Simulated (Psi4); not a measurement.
# OCS (carbonyl sulfide) at PBE0/aug-pcseg-3 (density fitting, sweep point 4)

What is the energy change on altering one bond length of OCS (carbonyl sulfide) at PBE0/aug-pcseg-3 (density fitting, sweep point 4)? 

The calculation is run with Psi4 1.11.

**What is known from experiment.**

Microwave absorption spectroscopy gives ground-state bond lengths of $116 \pm 2$ pm for O–C and $156 \pm 3$ pm for C–S, quoted from earlier work [4]. These margins are unusually wide for microwave work on so small a molecule.

Laser-induced electron diffraction images the molecule within femtoseconds of ionization. For a cold beam of nearly pure ground-state OCS, a fit of scattering theory to the data gives $115 \pm 3$ pm for O–C and $155 \pm 4$ pm for C–S [4]. Both agree with the microwave values within the uncertainties. Freeing the O–S distance in the fit gives 270 pm, which the source takes as a linear molecule without sign of stretching [4].

Infrared spectroscopy of ices gives band positions for OCS in condensed surroundings. The C–O stretch lies at $2049\ \mathrm{cm^{-1}}$ in solid OCS on compact amorphous solid water at 10 K [2], and near $2040\ \mathrm{cm^{-1}}$ for OCS formed in irradiated CO:H$_2$S ice at 6 and 25 K [3]. In irradiated $^{13}$C$^{18}$O:CS$_2$ ice at 7 K, $^{18}$O$^{13}$CS is clearly identified at $1955\ \mathrm{cm^{-1}}$, whereas the $^{18}$OCS feature at $2009\ \mathrm{cm^{-1}}$ overlaps with C$_3$S$_2$ bands [3]. A band at $860\ \mathrm{cm^{-1}}$, seen when OCS and H atoms are codeposited on the water ice at 10 K, is assigned to the C–S stretch [2]. A harmonic calculation on the free molecule should place the C–O stretch higher, because anharmonicity lowers the fundamental by roughly $30\ \mathrm{cm^{-1}}$ and the ice lowers it further.

Infrared measurements in liquid argon give complexation enthalpies, from which energies for the isolated tetrel-bonded complexes are derived with large computed solvation, thermal and zero-point corrections: $-14.1 \pm 0.9$ kJ/mol with trimethylamine and $-13.6 \pm 1.2$ kJ/mol with dimethyl ether [1]. The difference lies within the uncertainties.

The experimental dipole moment, quoted from earlier work, is 0.715 D, described as pointing from O to S [1].

Sources

[1] "A Combined Experimental/Quantum-Chemical Study of Tetrel, Pnictogen, and Chalcogen Bonds of Linear Triatomic Molecules" (2021, doi:10.3390/molecules26226767)
[2] "Successive H-atom addition to solid OCS on compact amorphous solid water" (2021, arXiv:2109.02296)
[3] "Ice origins of OCS and chemistry of CS2-bearing ice mantles" (2024, arXiv:2410.07736)
[4] "Atomic-resolution imaging of carbonyl sulfide by laser-induced electron diffraction" (2019, arXiv:1905.03541)

This is context; the session makes no direct comparison.

## Step 1: The structure to begin with

OCS: 3 atoms, total charge 0, spin state singlet. As SMILES, `O=C=S`. The coordinates come from a PBE0-D4/def2-TZVP relaxation.

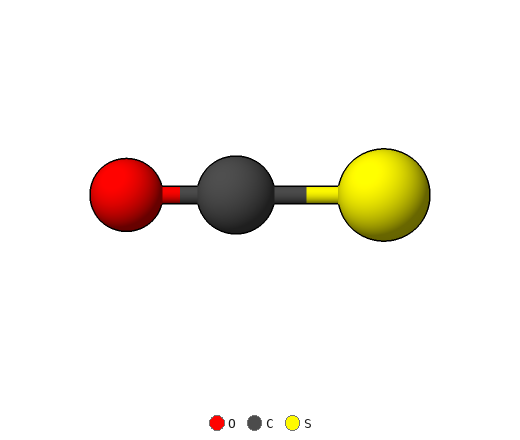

The structure, seen from a chosen angle (oxygen red, carbon dark grey, sulfur yellow).

## Step 2: A single-point energy at PBE0/aug-pcseg-3 (density fitting, sweep point 4)

The input, input.dat:

```
memory 1600 MB

molecule geom {
  O      1.74230859     1.29334746     1.10010406
  C      0.18281211     0.13568234     0.11542447
  S     -1.92510180    -1.42902979    -1.21552854
  units bohr
  symmetry c1
}

set {
  basis aug-pcseg-3
  puream true
  scf_type df
  dft_radial_points 99
  dft_spherical_points 590
}

energy('pbe0')
```

Command:

```console
$ psi4 -n 1 input.dat output.dat
```

output.dat:

```text
[...]
  Running in c1 symmetry.
[...]
  Nuclear repulsion =   79.654995880865258
[...]
  Multiplicity = 1
[...]
  Nalpha       = 15
  Nbeta        = 15
[...]
    Number of basis functions: 259
[...]
   @DF-RKS iter   1:  -511.21016335726915   -2.19297e-01   2.35278e-03 DIIS/ADIIS
[...]
   @DF-RKS iter   8:  -511.35525397424931   -5.62414e-07   5.23431e-07 DIIS
[...]
    Orbital Energies [Eh]
    ---------------------
    Doubly Occupied:
       1A    -89.035429     2A    -19.294639     3A    -10.389107
       4A     -8.035830     5A     -5.971351     6A     -5.965784
       7A     -5.965784     8A     -1.177732     9A     -0.848114
      10A     -0.573747    11A     -0.500042    12A     -0.500042
      13A     -0.489682    14A     -0.319466    15A     -0.319466
[...]
  @DF-RKS Final Energy:  -511.35525397424931
   => Energetics <=
    Nuclear Repulsion Energy =             79.6549958808652576
    One-Electron Energy =                -862.0981173737859535
    Two-Electron Energy =                 300.8924501595665220
    DFT Exchange-Correlation Energy =     -29.8045826408951271
    Empirical Dispersion Energy =           0.0000000000000000
    VV10 Nonlocal Energy =                  0.0000000000000000
    Total Energy =                       -511.3552539742493082
[...]
 Multipole Moments:
 ------------------------------------------------------------------------------------
     Multipole            Electronic (a.u.)      Nuclear  (a.u.)        Total (a.u.)
 ------------------------------------------------------------------------------------
 L = 1.  Multiply by 2.5417464519 to convert [e a0] to [Debye]
 Dipole X            :         -0.0000000            0.0000003            0.0000002
 Dipole Y            :          0.0000000           -0.0000001           -0.0000001
 Dipole Z            :         -0.2771002           -0.0192484           -0.2963487
 Magnitude           :                                                    0.2963487
[...]
```

Wall time 27 s (1 thread of Intel Xeon at 2.70GHz, shared host); peak memory 0.94 GiB.

## Step 3: The distorted shape at the same level

The input, calc.inp:

```
memory 1600 MB

molecule {
  0 1
  O      2.05422867     1.52489560     1.29705321
  C      0.18281211     0.13568234     0.11542447
  S     -1.92510180    -1.42902979    -1.21552854
  units au
  symmetry c1
}

set {
  basis                aug-pcseg-3
  puream               true
  scf_type             df
  dft_radial_points    99
  dft_spherical_points 590
}

e_tot, wfn = energy('pbe0', return_wfn=True)
```

Command:

```console
$ psi4 calc.inp calc.out -n 1
```

calc.out:

```text
[...]
  Running in c1 symmetry.
[...]
  Nuclear repulsion =   74.021671050050060
[...]
  Multiplicity = 1
[...]
  Nalpha       = 15
  Nbeta        = 15
[...]
    Number of basis functions: 259
[...]
   @DF-RKS iter   1:  -511.12866734196336   -4.50418e-01   2.35988e-03 DIIS/ADIIS
[...]
   @DF-RKS iter   9:  -511.29158337106082   -3.13059e-08   1.66448e-07 DIIS
[...]
    Orbital Energies [Eh]
    ---------------------
    Doubly Occupied:
       1A    -89.069609     2A    -19.283589     3A    -10.420395
       4A     -8.068594     5A     -6.003273     6A     -5.999073
       7A     -5.999073     8A     -1.046380     9A     -0.869405
      10A     -0.568180    11A     -0.481780    12A     -0.434976
      13A     -0.434976    14A     -0.330353    15A     -0.330353
[...]
  @DF-RKS Final Energy:  -511.29158337106082
   => Energetics <=
    Nuclear Repulsion Energy =             74.0216710500500596
    One-Electron Energy =                -850.8873984891122291
    Two-Electron Energy =                 295.2437149330165198
    DFT Exchange-Correlation Energy =     -29.6695708650151282
    Empirical Dispersion Energy =           0.0000000000000000
    VV10 Nonlocal Energy =                  0.0000000000000000
    Total Energy =                       -511.2915833710608240
[...]
 Multipole Moments:
 ------------------------------------------------------------------------------------
     Multipole            Electronic (a.u.)      Nuclear  (a.u.)        Total (a.u.)
 ------------------------------------------------------------------------------------
 L = 1.  Multiply by 2.5417464519 to convert [e a0] to [Debye]
 Dipole X            :          0.0000067            0.0000003            0.0000070
 Dipole Y            :         -0.0000020           -0.0000001           -0.0000021
 Dipole Z            :         -0.9611663           -0.0200587           -0.9812250
 Magnitude           :                                                    0.9812250
[...]
```

Run time: 28 s. Hardware: 1 thread of Intel Xeon at 2.70GHz, shared host; peak memory 0.94 GiB.

## Step 4: Results

At PBE0/aug-pcseg-3 (density fitting, sweep point 4):

```
                                                         quantity          value
                                        first shape: total energy  -511.35525 Eh
                                       first shape: dipole moment         0.75 D
                                         first shape: HOMO energy       -8.69 eV
                                         first shape: LUMO energy       -0.94 eV
                                       first shape: HOMO–LUMO gap        7.75 eV
                                    distorted shape: total energy  -511.29158 Eh
                                   distorted shape: dipole moment         2.49 D
                                     distorted shape: HOMO energy       -8.99 eV
                                     distorted shape: LUMO energy       -2.22 eV
                                   distorted shape: HOMO–LUMO gap        6.77 eV
energy change with the O1–C2 bond stretched from 1.152 to 1.383 Å       1.733 eV
```

In words: With the O1–C2 bond stretched from 1.152 to 1.383 Å the energy rises by 1.73 eV (167 kJ/mol). The first shape isn't relaxed at this level, so the change isn't measured from a minimum.
